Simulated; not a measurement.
# YTiSi: one candidate structure, part 2 of 3

Where does YTiSi go from the start given, structure listed in a database for this formula (P4/nmm, No. 129)?

DFT r2SCAN, scalar-relativistic, plane waves, PAW. Earlier steps stand in the parts before.

## 3. Rough relaxation on the coarse mesh

File input.yaml:

```yaml
crystal:
  lattice:
    - [4.01804628, 0.0, 0.0]
    - [0.0, 4.01804628, 0.0]
    - [0.0, 0.0, 7.68723114]
  atoms:
    - { symbol: "Y", position: [0.0, 0.5, 0.34947918] }
    - { symbol: "Y", position: [0.5, 0.0, 0.65052082] }
    - { symbol: Ti, position: [0.0, 0.0, 0.0] }
    - { symbol: Ti, position: [0.5, 0.5, 0.0] }
    - { symbol: Si, position: [0.0, 0.5, 0.76544462] }
    - { symbol: Si, position: [0.5, 0.0, 0.23455538] }
basis:
  ecutwfc: 500
kpoints:
  mp_grid: { grid: [4, 4, 2] }
hamiltonian:
  xc: r2scan
scf:
  occupations: { method: gaussian, width: 0.1 }
  lower_state_search: "off"
output:
  forces: true
  stress: true
  eigenvalues: true
relax:
  adjacent_minimum: "off"
  f_tol: 0.04
  max_steps: 70
  cell: { stress_tol: 0.4 }
```

The run is started by

```bash
dft run input.yaml --threads 1 --pin off --max-ram 2560MiB --backend cpu --events-out ev --progress --plain --runs-dir out
```

Log:

```text
Warning: RAYON_NUM_THREADS=1 ignored (pool sized by the plan → 1); use --threads N
Engine: dft, aarch64-unknown-linux-gnu
Pseudopotentials: kind: paw
Pseudopotential: Y, paw, valence charge 11, recommended cutoff 500 eV (meta_gga), Y.paw
Pseudopotential: Ti, paw, valence charge 12, recommended cutoff 500 eV (meta_gga), Ti.paw
Pseudopotential: Si, paw, valence charge 4, recommended cutoff 500 eV (meta_gga), Si.paw
Functional definition: r2SCAN
  parameter k0 = 0.174
  parameter k1 = 0.065
  parameter a1 = 4.9479
  exchange = r2scan_x(k0 = k0, k1 = k1, a1 = a1)
  correlation = r2scan_c
Crystal: 6 atoms, lattice volume = 124.108 Å³
Basis set: ecut = 500 eV, 3181 PW (Γ), exchange–correlation on 120×120×240 points (64 copies of the dense FFT grid, shifted against one another)
Bands: 33, of which v1, the nominal top of the filled ones, is band 27 counted from 1 (26 counted from 0)
Symmetry: 16 space group operations
Space group: P4/nmm (ITA 129), of the structure as read, at distance tolerance 5.0e-5 Å
k-points: 12 of 32
Non-local potential: Y, projectors of the file, l = 0: 3, l = 1: 2, l = 2: 2, l = 3: 1
Non-local potential: Ti, projectors of the file, l = 0: 3, l = 1: 2, l = 2: 3, l = 3: 1
Non-local potential: Si, projectors of the file, l = 0: 2, l = 1: 2, l = 2: 2
PAW form: soft (Blöchl's): semilocal exchange-correlation on the pseudo side does not see the compensation charge
PAW frozen core: Y, regenerated for the run's functional (the file was generated under x = pbe(κ = 0.804, μ = 0.2195149727645171), c = pbe(β = 0.06672455060314922))
PAW frozen core: Ti, regenerated for the run's functional (the file was generated under x = pbe(κ = 0.804, μ = 0.2195149727645171), c = pbe(β = 0.06672455060314922))
PAW frozen core: Si, regenerated for the run's functional (the file was generated under x = pbe(κ = 0.804, μ = 0.2195149727645171), c = pbe(β = 0.06672455060314922))
PAW one-centre angular grid: Y, 590 points (default); XC on 160 Gauss nodes
PAW one-centre angular grid: Ti, 590 points (default); XC on 160 Gauss nodes
PAW one-centre angular grid: Si, 302 points (default); XC on 160 Gauss nodes
Initial density: superposition of atomic densities (neutral atoms: chi_scale 0, normalization atom), corrected by the library's trained network
Initial wavefunctions: pseudopotential atomic-orbital guess
Functional: x = r2scan, c = r2scan; τ floored in thin density (d = 2e-4 eV/Å³)
SCF iter   1: F=-14010.359663 eV  HF=-14010.522037 eV  |F-HF|=1.62e-1  |Δ(HF+E_count)|=         —  Δρ=1.34e-2  dr2=3.31e-1  dr2_τ=4.01e-2  ethr=1.77e-3  ⟨swp⟩=5.9  Hψ=1780  notcnv=0
preconditioner: auto → Kerker (q_TF=auto, 2.375 Å⁻¹)  [metal: Δε(μ)=0.069 eV  Ē_g=4.305 eV  σ=0.100 eV  W_gap=0.36  n_scr=36 (ndim 8)  ℏωp=15.6 eV  f_vac=0.000  D(μ)=9.95/eV (n_scr^D=116)]
SCF iter   2: F=-14010.084641 eV  HF=-14010.639946 eV  |F-HF|=5.55e-1  |Δ(HF+E_count)|=   1.18e-1  Δρ=1.00e-2  dr2=6.14e-1  dr2_τ=1.54e-2  ethr=6.13e-4  ⟨swp⟩=2.8  Hψ=897  notcnv=0  defer=9
SCF iter   3: F=-14010.572691 eV  HF=-14010.615796 eV  |F-HF|=4.31e-2  |Δ(HF+E_count)|=   2.42e-2  Δρ=3.85e-3  dr2=6.18e-2  dr2_τ=3.72e-4  ethr=6.13e-4  ⟨swp⟩=2.1  Hψ=528  notcnv=0  defer=9
SCF iter   4: F=-14010.606684 eV  HF=-14010.612841 eV  |F-HF|=6.16e-3  |Δ(HF+E_count)|=   2.95e-3  Δρ=1.29e-3  dr2=7.03e-3  dr2_τ=1.14e-4  ethr=1.14e-4  ⟨swp⟩=2.0  Hψ=553  notcnv=0  defer=9
SCF iter   5: F=-14010.611474 eV  HF=-14010.612760 eV  |F-HF|=1.29e-3  |Δ(HF+E_count)|=   8.15e-5  Δρ=4.96e-4  dr2=1.55e-3  dr2_τ=2.61e-5  ethr=1.30e-5  ⟨swp⟩=1.8  Hψ=462  notcnv=0  defer=9
SCF iter   6: F=-14010.612637 eV  HF=-14010.612726 eV  |F-HF|=8.91e-5  |Δ(HF+E_count)|=   3.40e-5  Δρ=1.70e-4  dr2=1.28e-4  dr2_τ=7.60e-7  ethr=2.87e-6  ⟨swp⟩=1.0  Hψ=435  notcnv=0  defer=9
SCF iter   7: F=-14010.612731 eV  HF=-14010.612733 eV  |F-HF|=2.60e-6  |Δ(HF+E_count)|=   7.63e-6  Δρ=4.03e-5  dr2=6.39e-6  dr2_τ=4.65e-8  ethr=2.37e-7  ⟨swp⟩=1.4  Hψ=443  notcnv=0  defer=9
SCF iter   8: F=-14010.612729 eV  HF=-14010.612731 eV  |F-HF|=1.16e-6  |Δ(HF+E_count)|=   2.76e-6  Δρ=1.74e-5  dr2=1.46e-6  dr2_τ=1.58e-8  ethr=1.18e-8  ⟨swp⟩=2.1  Hψ=537  notcnv=0  defer=7
SCF iter   9: F=-14010.612731 eV  HF=-14010.612731 eV  |F-HF|=8.76e-9  |Δ(HF+E_count)|=   2.88e-8  Δρ=2.07e-6  dr2=1.88e-8  dr2_τ=3.73e-10  ethr=1.85e-10  ⟨swp⟩=6.9  Hψ=1532  notcnv=0
SCF 1 converged in 9 iterations: F = -14010.612731 eV  dr2 = 1.88e-8
relax step   1: F+E_penalty+E_count = -14010.61273067 eV  Δ(F+E_penalty+E_count) = +0.000e0 eV  max|allowed force component| = 4.330e-1 eV/Å  Δτ_max = 0.0000 Å  P = -0.740 GPa  Ω = 124.108 Å³  (9 SCF iters, dr2 threshold 1.00e-7 eV, accepted)
Crystal: 6 atoms, lattice volume = 123.851 Å³
Basis set: ecut = 500 eV, 3171 PW (Γ), exchange–correlation on 120×120×240 points (64 copies of the dense FFT grid, shifted against one another)
Initial density: handed on by an earlier stage of this run
Initial wavefunctions: those handed on with the density
SCF iter   1: F=-14008.829518 eV  HF=-14010.361596 eV  |F-HF|=1.53e0  |Δ(HF+E_count)|=         —  Δρ=1.67e-2  dr2=2.00e0  dr2_τ=1.78e0  ethr=3.10e-3  ⟨swp⟩=8.2  Hψ=1665  notcnv=0
preconditioner: auto → Kerker (q_TF=auto, 2.376 Å⁻¹)  [metal: Δε(μ)=0.029 eV  Ē_g=4.162 eV  σ=0.100 eV  W_gap=0.16  n_scr=36 (ndim 8)  ℏωp=15.7 eV  f_vac=0.000  D(μ)=7.84/eV (n_scr^D=76)]
SCF iter   2: F=-14010.429552 eV  HF=-14010.580410 eV  |F-HF|=1.51e-1  |Δ(HF+E_count)|=   2.19e-1  Δρ=1.17e-2  dr2=1.95e-1  dr2_τ=2.83e-2  ethr=3.10e-3  ⟨swp⟩=2.8  Hψ=684  notcnv=0  defer=13
SCF iter   3: F=-14010.418598 eV  HF=-14010.573104 eV  |F-HF|=1.55e-1  |Δ(HF+E_count)|=   7.31e-3  Δρ=4.19e-3  dr2=1.79e-1  dr2_τ=1.13e-3  ethr=3.62e-4  ⟨swp⟩=2.4  Hψ=592  notcnv=0  defer=13
SCF iter   4: F=-14010.548157 eV  HF=-14010.559854 eV  |F-HF|=1.17e-2  |Δ(HF+E_count)|=   1.33e-2  Δρ=1.79e-3  dr2=1.65e-2  dr2_τ=5.11e-4  ethr=3.32e-4  ⟨swp⟩=1.2  Hψ=434  notcnv=0  defer=13
SCF iter   5: F=-14010.557699 eV  HF=-14010.558679 eV  |F-HF|=9.80e-4  |Δ(HF+E_count)|=   1.18e-3  Δρ=1.05e-3  dr2=2.06e-3  dr2_τ=5.11e-5  ethr=3.06e-5  ⟨swp⟩=2.0  Hψ=494  notcnv=0  defer=12
SCF iter   6: F=-14010.557794 eV  HF=-14010.558522 eV  |F-HF|=7.27e-4  |Δ(HF+E_count)|=   1.57e-4  Δρ=3.42e-4  dr2=8.71e-4  dr2_τ=2.23e-5  ethr=3.81e-6  ⟨swp⟩=2.1  Hψ=603  notcnv=0  defer=12
SCF iter   7: F=-14010.558465 eV  HF=-14010.558503 eV  |F-HF|=3.86e-5  |Δ(HF+E_count)|=   1.83e-5  Δρ=9.79e-5  dr2=5.88e-5  dr2_τ=2.17e-7  ethr=1.61e-6  ⟨swp⟩=1.3  Hψ=436  notcnv=0  defer=12
SCF iter   8: F=-14010.558505 eV  HF=-14010.558507 eV  |F-HF|=2.41e-6  |Δ(HF+E_count)|=   4.13e-6  Δρ=3.13e-5  dr2=4.99e-6  dr2_τ=2.69e-8  ethr=1.09e-7  ⟨swp⟩=1.9  Hψ=439  notcnv=0  defer=12
SCF iter   9: F=-14010.558507 eV  HF=-14010.558508 eV  |F-HF|=9.54e-7  |Δ(HF+E_count)|=   9.77e-7  Δρ=1.65e-5  dr2=1.23e-6  dr2_τ=1.58e-8  ethr=9.23e-9  ⟨swp⟩=2.0  Hψ=491  notcnv=0  defer=12
SCF iter  10: F=-14010.558508 eV  HF=-14010.558508 eV  |F-HF|=7.28e-9  |Δ(HF+E_count)|=   1.66e-8  Δρ=1.91e-6  dr2=1.63e-8  dr2_τ=1.39e-10  ethr=1.11e-9  ⟨swp⟩=9.3  Hψ=1578  notcnv=0
SCF 2 converged in 10 iterations: F = -14010.558508 eV  dr2 = 1.63e-8
relax step   2: F+E_penalty+E_count = -14010.55850842 eV  Δ(F+E_penalty+E_count) = +5.422e-2 eV  max|allowed force component| = 7.572e-1 eV/Å  Δτ_max = 0.1411 Å  P = +1.055 GPa  Ω = 123.851 Å³  energy of the carried Pulay correction = +7.105e-5 eV  (10 SCF iters, dr2 threshold 6.00e-7 eV, rejected (line search))
Crystal: 6 atoms, lattice volume = 123.950 Å³
Basis set: ecut = 500 eV, 3179 PW (Γ), exchange–correlation on 120×120×240 points (64 copies of the dense FFT grid, shifted against one another)
SCF iter   1: F=-14008.915638 eV  HF=-14010.450069 eV  |F-HF|=1.53e0  |Δ(HF+E_count)|=         —  Δρ=1.55e-2  dr2=1.95e0  dr2_τ=7.19e-1  ethr=3.10e-3  ⟨swp⟩=8.7  Hψ=1735  notcnv=0
preconditioner: auto → Kerker (q_TF=auto, 2.375 Å⁻¹)  [metal: Δε(μ)=0.103 eV  Ē_g=4.226 eV  σ=0.100 eV  W_gap=0.43  n_scr=36 (ndim 8)  ℏωp=15.6 eV  f_vac=0.000  D(μ)=11.08/eV (n_scr^D=148)]
SCF iter   2: F=-14010.075662 eV  HF=-14010.690213 eV  |F-HF|=6.15e-1  |Δ(HF+E_count)|=   2.40e-1  Δρ=1.58e-2  dr2=6.75e-1  dr2_τ=4.61e-2  ethr=3.10e-3  ⟨swp⟩=2.8  Hψ=629  notcnv=0  defer=11
preconditioner: auto → Resta (q_TF=auto, 2.375 Å⁻¹)  ε∞=15.5  [insulator: Δε(μ)=0.142 eV  Ē_g=4.111 eV  σ=0.100 eV  W_gap=0.59  n_scr=36 (ndim 8)  ℏωp=15.6 eV  f_vac=0.000  D(μ)=9.27/eV (n_scr^D=116)  ε∞_Penn≈15.5]
SCF iter   3: F=-14010.641410 eV  HF=-14010.655296 eV  |F-HF|=1.39e-2  |Δ(HF+E_count)|=   3.49e-2  Δρ=3.75e-3  dr2=2.01e-2  dr2_τ=5.09e-4  ethr=1.25e-3  ⟨swp⟩=2.3  Hψ=534  notcnv=0  defer=11
SCF iter   4: F=-14010.649785 eV  HF=-14010.651139 eV  |F-HF|=1.35e-3  |Δ(HF+E_count)|=   4.16e-3  Δρ=6.78e-4  dr2=1.95e-3  dr2_τ=5.99e-5  ethr=3.73e-5  ⟨swp⟩=3.0  Hψ=816  notcnv=0  defer=11
SCF iter   5: F=-14010.651020 eV  HF=-14010.651120 eV  |F-HF|=1.00e-4  |Δ(HF+E_count)|=   1.90e-5  Δρ=2.76e-4  dr2=1.89e-4  dr2_τ=3.64e-6  ethr=3.60e-6  ⟨swp⟩=2.0  Hψ=526  notcnv=0  defer=11
SCF iter   6: F=-14010.651143 eV  HF=-14010.651141 eV  |F-HF|=2.19e-6  |Δ(HF+E_count)|=   2.08e-5  Δρ=6.43e-5  dr2=4.39e-6  dr2_τ=3.19e-7  ethr=3.49e-7  ⟨swp⟩=2.0  Hψ=506  notcnv=0  defer=11
SCF iter   7: F=-14010.651147 eV  HF=-14010.651150 eV  |F-HF|=3.28e-6  |Δ(HF+E_count)|=   9.21e-6  Δρ=2.71e-5  dr2=4.32e-6  dr2_τ=4.33e-8  ethr=8.13e-9  ⟨swp⟩=2.0  Hψ=538  notcnv=0  defer=9
SCF iter   8: F=-14010.651150 eV  HF=-14010.651151 eV  |F-HF|=3.46e-7  |Δ(HF+E_count)|=   1.68e-7  Δρ=9.79e-6  dr2=4.41e-7  dr2_τ=6.72e-9  ethr=7.99e-9  ⟨swp⟩=1.2  Hψ=390  notcnv=0  defer=9
SCF iter   9: F=-14010.651151 eV  HF=-14010.651151 eV  |F-HF|=2.23e-9  |Δ(HF+E_count)|=   7.53e-9  Δρ=2.57e-6  dr2=1.21e-8  dr2_τ=3.88e-10  ethr=8.17e-10  ⟨swp⟩=1.7  Hψ=400  notcnv=0  defer=9
SCF iter  10: F=-14010.651151 eV  HF=-14010.651151 eV  |F-HF|=6.55e-10  |Δ(HF+E_count)|=   2.12e-9  Δρ=7.44e-7  dr2=1.45e-9  dr2_τ=5.17e-11  ethr=7.11e-12  ⟨swp⟩=8.1  Hψ=1495  notcnv=0
SCF 3 converged in 10 iterations: F = -14010.651151 eV  dr2 = 1.45e-9
relax step   3: F+E_penalty+E_count = -14010.65115053 eV  Δ(F+E_penalty+E_count) = -3.842e-2 eV  max|allowed force component| = 3.623e-2 eV/Å  Δτ_max = 0.0515 Å  P = -0.098 GPa  Ω = 123.950 Å³  energy of the carried Pulay correction = +4.366e-5 eV  (10 SCF iters, accepted)
Initial wavefunctions: pseudopotential atomic-orbital guess (no wavefunctions were taken with the density)
iter 1 solved again at ethr=8.87e-8 eV; its pass at ethr=3.10e-3 eV (dr2=4.79e-5 eV) is discarded
SCF iter   1: F=-14010.651127 eV  HF=-14010.651122 eV  |F-HF|=5.46e-6  |Δ(HF+E_count)|=         —  Δρ=3.14e-5  dr2=8.72e-8  dr2_τ=6.36e-7  ethr=8.87e-8  ⟨swp⟩=3.2  Hψ=2784  notcnv=0
preconditioner: auto → Kerker (q_TF=auto, 2.375 Å⁻¹)  [metal: Δε(μ)=0.036 eV  Ē_g=4.191 eV  σ=0.100 eV  W_gap=0.20  n_scr=36 (ndim 8)  ℏωp=15.6 eV  f_vac=0.000  D(μ)=10.55/eV (n_scr^D=132)]
SCF iter   2: F=-14010.651129 eV  HF=-14010.651127 eV  |F-HF|=1.56e-6  |Δ(HF+E_count)|=   5.63e-6  Δρ=1.61e-5  dr2=3.43e-8  dr2_τ=7.46e-8  ethr=1.62e-10  ⟨swp⟩=2.2  Hψ=707  notcnv=0
SCF iter   3: F=-14010.651129 eV  HF=-14010.651129 eV  |F-HF|=1.23e-7  |Δ(HF+E_count)|=   1.43e-6  Δρ=5.71e-6  dr2=2.43e-8  dr2_τ=8.29e-9  ethr=6.36e-11  ⟨swp⟩=2.7  Hψ=661  notcnv=0
SCF iter   4: F=-14010.651129 eV  HF=-14010.651129 eV  |F-HF|=9.48e-10  |Δ(HF+E_count)|=   1.42e-7  Δρ=7.83e-7  dr2=1.46e-9  dr2_τ=1.17e-10  ethr=7.11e-12  ⟨swp⟩=3.7  Hψ=1453  notcnv=0
SCF 4 converged in 4 iterations: F = -14010.651129 eV  dr2 = 1.46e-9
relax step   4: F+E_penalty+E_count = -14010.65112878 eV  Δ(F+E_penalty+E_count) = +2.175e-5 eV  max|allowed force component| = 3.619e-2 eV/Å  Δτ_max = 0.0000 Å  P = -0.098 GPa  Ω = 123.950 Å³  stress off target by 1.47e-1 GPa  SCF on the basis re-selected at this cell (its energy is not comparable with the rows above)  (4 SCF iters)
basis re-selected at this cell: Δ(F+E_penalty+E_count) = +2.175e-5 eV, ΔP = +0.000 GPa vs the last step (what re-selecting the basis moved, of the pressure what is left beyond the Pulay correction that the steps carried, after the strain that the cell walked since its last selection, with what the two solves' SCF thresholds leave and, on support functions, any second-order correction that the steps lacked; it is no measure of the basis error at this ecutwfc). This SCF's stress stands 1.47e-1 GPa from its target on what of the cell is left free (relax.cell.stress_tol is 4.00e-1 GPa) and its largest allowed force component is 3.62e-2 eV/Å (relax.f_tol is 4.00e-2 eV/Å): within both
SCF converged after 4 iterations
Free energy (F): -14010.651129 eV
Harris-Foulkes:  -14010.651129 eV  (|F-HF|=9.48e-10)
Internal energy: -14010.598366 eV  (E = F + TS)
E sigma→0 (E₀):  -14010.624748 eV
Entropy (-TS):   -0.052763 eV (-8.794 meV/atom)
Fermi energy:    10.812231 eV
--- Per-component energies (eV) ---
  E_band       = -574.953174
  E_kinetic    = 1237.637622
  E_local      = -3597.996117  (includes V_loc(G=0)·N_el)
  E_nonlocal   = 163.496820
  E_hartree    = 1425.969126
  E_xc         = -627.227669
  E_vxc        = -812.003447  (∫ρ·V_xc dr)
  E_paw        = -8835.748316  (= ΣΔE_a)
  E_vpaw       = -464.141120  (= ΣTr[D̂ρ^β])
  E_aug_tail   = 0.000199  (compensation charges beyond the density's cutoff)
  E_vtau       = 46.112680  (kinetic-family band-sum trace: ∫τ·v_τ [+ j·A + Jᵃ·Aᵃ] dr)
  E_ewald      = -3775.762344
  E_core_change = -0.967687  (= ΣΔE_core)
  E_smearing   = -0.052763  (= −TS)
  E_closure    = -0.000000  (closes the sum)
  Σ components = -14010.651129   (vs F -14010.651129, Δ=0.00e0)
--- Forces (eV/Å), atoms counted from 1 ---
  atom   1  Y      0.00000000     0.00000000    -0.03619323
  atom   2  Y      0.00000000     0.00000000     0.03619323
  atom   3  Ti    -0.00000000     0.00000000    -0.00000000
  atom   4  Ti     0.00000000     0.00000000     0.00000000
  atom   5  Si     0.00000000     0.00000000     0.00904047
  atom   6  Si     0.00000000     0.00000000    -0.00904047
  max |Σ_I F_I| component: 3.47e-17 eV/Å
--- Stress (GPa, compression-positive) ---
       -0.073727       0.000000       0.000000
        0.000000      -0.073727       0.000000
        0.000000       0.000000      -0.147390
  P = ⅓ Tr σ = -0.0983 GPa (-0.983 kbar)
--- Band table (eV; the first three rows and the last of 12) ---
  k-point 0: bands = ["-48.1409", "-48.0375", "-32.8890", "-32.8600", "-23.4608", "-23.4608", "-23.4021", "-23.2930", "-23.0825", "-23.0825", "-12.3056", "-12.2659", "-12.2659", "-12.1696", "-12.1696", "-12.1538", "1.7064", "2.9222", "6.5166", "8.2730", "9.0362", "9.0362", "9.8321", "10.0425", "10.1200", "10.6537", "10.6537", "10.7476", "11.7233", "12.6566", "12.6566", "13.4447", "13.4563"]
  k-point 1: bands = ["-48.1409", "-48.0375", "-32.8893", "-32.8597", "-23.4608", "-23.4608", "-23.4021", "-23.2930", "-23.0826", "-23.0826", "-12.2985", "-12.2667", "-12.2667", "-12.1688", "-12.1688", "-12.1618", "2.0729", "2.4686", "6.8453", "7.4983", "9.1245", "9.1245", "10.1289", "10.3673", "10.3756", "10.4570", "10.4570", "10.6192", "11.2414", "13.0736", "13.0736", "13.0937", "13.0937"]
  k-point 2: bands = ["-48.1255", "-48.0525", "-32.8820", "-32.8615", "-23.4134", "-23.4063", "-23.3854", "-23.3084", "-23.1461", "-23.1389", "-12.3397", "-12.3237", "-12.2452", "-12.2000", "-12.1771", "-12.1431", "2.2604", "3.2269", "7.0641", "8.0113", "8.1137", "8.9327", "9.0524", "10.0255", "10.0741", "10.4680", "10.7840", "11.4464", "11.6853", "12.0611", "12.1084", "12.6729", "13.2944"]
  k-point 11: bands = ["-48.0882", "-48.0882", "-32.8635", "-32.8635", "-23.5244", "-23.5244", "-23.3450", "-23.3450", "-23.0435", "-23.0435", "-12.3893", "-12.3893", "-12.2480", "-12.2480", "-12.2054", "-12.2054", "3.4807", "3.4807", "7.3385", "7.3385", "8.7991", "8.7991", "8.9186", "8.9186", "10.0855", "10.0855", "10.8324", "10.8324", "10.9584", "10.9584", "12.8180", "12.8180", "13.3850"]
--- Relaxed structure (3 steps of the walk, 2 accepted, 1 SCFs on fresh bases) ---
  F+E_penalty+E_count = -14010.65112878 eV   max|allowed force component| = 3.619e-2 eV/Å   (the final SCF, on the basis selected at the relaxed cell)
  cell:  # Å, volume = 123.9501 Å³
    - [4.038600107103374, 0.0, 0.0]
    - [0.0, 4.038600107103374, 0.0]
    - [0.0, 0.0, 7.599502973980211]
  atoms:
    - { symbol: Y, position: [1.8723437514170793e-37, 0.5, 0.3427759243407202] }
    - { symbol: Y, position: [0.5, 8.737604173279704e-37, 0.6572240756592799] }
    - { symbol: Ti, position: [-1.0297890632793935e-35, -2.870927085506188e-36, 0.0] }
    - { symbol: Ti, position: [0.5, 0.5, 0.0] }
    - { symbol: Si, position: [1.2170234384211014e-35, 0.5, 0.7653841183097181] }
    - { symbol: Si, position: [0.5, -2.870927085506188e-36, 0.23461588169028194] }
```

Run time: 47 s. Hardware: 1 thread of Arm Neoverse V1, shared host; peak memory 0.64 GiB.

The steps of the relaxation:

```
step  energy from step 1 (eV/cell)  largest force component (eV/Å)  pressure (GPa)  volume (Å³)
   1                        0.0000                          0.4330           -0.74       124.11
   2                        0.0542                          0.7572            1.05       123.85
   3                       -0.0384                          0.0362           -0.10       123.95
   4                       -0.0384                          0.0362           -0.10       123.95
```

Step 1 is the start. Step 4 repeats the geometry before it on a plane-wave basis chosen anew for that cell, so its energy need not be comparable with the rows above. Step 2 was tried and not accepted.

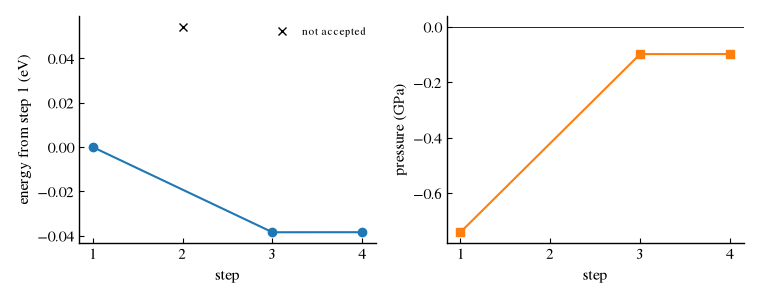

Energy and pressure along the relaxation.

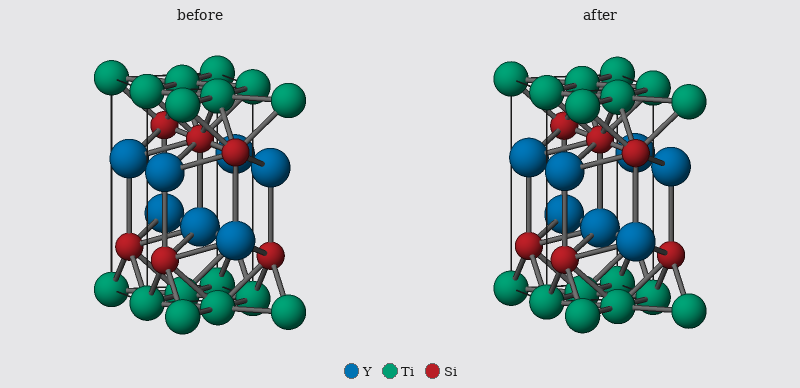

The structure before (left) and after (right) the relaxation, drawn at the same scale.

|  | before | after | change |
| --- | --- | --- | --- |
| a (Å) | 4.018 | 4.039 | +0.5 % |
| b (Å) | 4.018 | 4.039 | +0.5 % |
| c (Å) | 7.687 | 7.600 | -1.1 % |
| volume (Å³/atom) | 20.68 | 20.66 | -0.1 % |
| shortest distance (Å) | 2.699 | 2.694 | -0.2 % |
| space group (0.01 Å) | P4/nmm | P4/nmm | same |

Forces and stress were held to the start's 16 operations: a distortion of lower symmetry was not tested.

[end of part 2 of 3]
